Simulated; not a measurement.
# SiPH (singlet): trial inputs and their diagnosis at a displaced geometry (v1)

2 inputs are run for SiPH (singlet) as typed; the log has to tell whether the result can be used and what must change.

Computed with an electronic-structure code, Gaussian basis. Level: the settings change from run to run.

7 further runs of the same task are left out: 2 that didn't finish, 5 set aside as unsound or not needed. Runs told in other sessions of the task aren't counted.

### Step 1. The system

The geometry is a PBE0/def2-TZVP stationary point (not a proven minimum) with its atoms shifted at random (size 0.040 Å).

3 atoms, charge 0, spin multiplicity 1.

Atoms are counted from 1 here; the program's logs count them from 0.

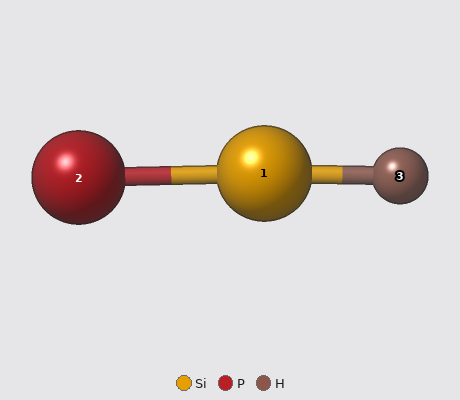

The structure; silicon amber, phosphorus red, hydrogen brown; atoms are numbered from 1 in the order of the file.

### Step 2. Attempt 1

in.yaml reads:

```yaml
crystal:
  periodic: [false, false, false]
  atoms:
    - {symbol: Si, position_ang: [-0.015433, -0.009008, 0.175440]}
    - {symbol: P, position_ang: [-0.016266, -0.025151, -1.780113]}
    - {symbol: H, position_ang: [0.031698, 0.034159, 1.604673]}
basis:
  gaussian: {orbitals: 6-31G}
correlation: {method: sc_nevpt2, electrons: valence, active_space: {window: {electrons: 2, orbitals: 2}}}
magnetization: {spin_polarized: true, initial_magnetization: 0}
```

Command:

```bash
$ dft run in.yaml --threads 1 --pin off --events-out ev --progress --plain --max-ram 2393MiB
```

The log of the run:

```text
Error: invalid value for `correlation.active_space`: it starts from restricted Hartree–Fock orbitals; set hamiltonian.xc: hf without magnetization.spin_polarized
```

Run time: 0.03 s. Hardware: 1 thread of Arm Neoverse V1, shared host.

Diagnosis: The run was refused. An active space is asked on unrestricted orbitals. To mend it, drop spin_polarized: true.

### Step 3. Attempt 2

in.yaml reads:

```yaml
crystal:
  periodic: [false, false, false]
  atoms:
    - {symbol: Si, position_ang: [-0.015433, -0.009008, 0.175440]}
    - {symbol: P, position_ang: [-0.016266, -0.025151, -1.780113]}
    - {symbol: H, position_ang: [0.031698, 0.034159, 1.604673]}
basis:
  gaussian: {orbitals: STO-3G}
correlation: {active_space: {ras: {orbitals: [5, 0, 4], electrons: 30, max_holes: 2, max_particles: 2}, fixed_orbitals: true}}
accuracy: high
output: {forces: true}
```

Launched as before.

The log of the run:

```text
Functional definition: HF
  name "HF"
  cite "Fock, Z. Phys. 61, 126 (1930) doi:10.1007/BF01340294"
  parent pbe
  exchange = exact_x
  correlation = 0
319 factors; integrals over basis functions are off by at most 7.7e-9 eV
mean field evaluation 1: about -16948.0244 eV, gradient 2.6e1 eV
mean field evaluation 2: about -16948.0236 eV, gradient 2.6e1 eV
mean field evaluation 4: about -16950.9811 eV, gradient 1.1e0 eV
mean field evaluation 8: about -16950.9910 eV, gradient 1.3e-2 eV
mean field -16950.99102521 eV, -622.9374303820 hartree, gradient 1.3e-8 eV, S^2 0.000000; 0 other end points of the search recorded, 0 dependent functions left out
reference -16950.99102521 eV, -622.9374303820 hartree; 15, 15 occupied and 4, 4 virtual orbitals, 319 factors
Error: 30 electrons in 9 orbitals form no window around the highest filled level of the reference
```

Wall time 0.12 s (1 thread of Arm Neoverse V1, shared host).

**Diagnosis.** The run stopped with an error. The electron count of the restricted space is wrong. Cure: count the correlated electrons again.

### Step 4. Summary

```
attempt              level                ended                                                cause    time
      1  NEVPT2(2,2)/6-31G              refused    an active space is asked on unrestricted orbitals  0.03 s
      2        CISD/STO-3G  stopped by an error  the electron count of the restricted space is wrong  0.12 s
```

1 refused, 1 stopped by an error.
